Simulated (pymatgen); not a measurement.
# X-ray and neutron powder patterns of CaCo₂O₄

CaCo₂O₄, tetragonal, space group I4₁/a (No. 88), with a = 5.778 Å and c = 9.611 Å (computed by DFT). The two patterns below are simulations from the same structure, for X-rays of 0.8266 Å and neutrons of 1.1545 Å (without magnetic scattering). The axis Q = 4π sin θ/λ doesn’t depend on the wavelength, so lines of the same planes stand at the same place.

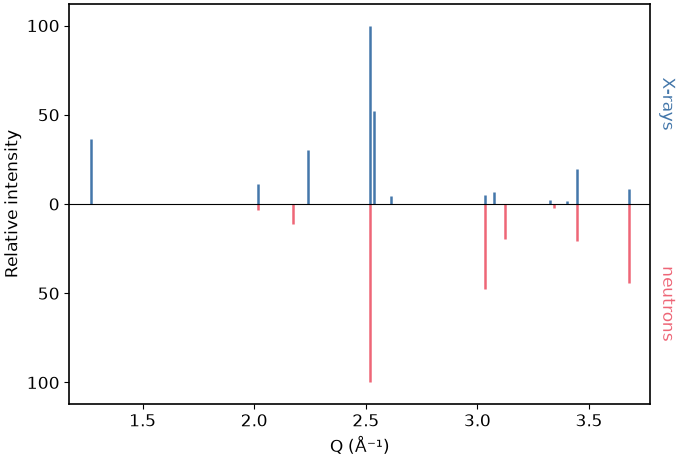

(211), at d = 2.495 Å, is the strongest line with both in the range shown. (114) goes from 5 % with X-rays to 48 % with neutrons. X-rays scatter from electrons, so Co with 27 of them outweighs O with 8, and the atoms' scattering falls off towards high Q. Neutrons scatter from nuclei, without such a fall-off, and with scattering lengths that have nothing to do with the number of electrons: 2.5 fm for Co, 4.7 fm for Ca and 5.8 fm for O. The X-ray pattern was computed with B factors of 0.9 to 1.2 Å², the neutron pattern with B factors of 0.3 to 0.5 Å². Both patterns are scaled to their strongest line in the range shown; lines under about 2 % are missing. The run says nothing on whether this crystal structure is the stable one.

Wall times of the underlying runs (pymatgen, CaCo2O4), all on 1 thread of Arm Neoverse N1, shared host:

| run | wall time |
| --- | --- |
| X-ray powder pattern | 2.6 s |
| neutron powder pattern | 2.7 s |
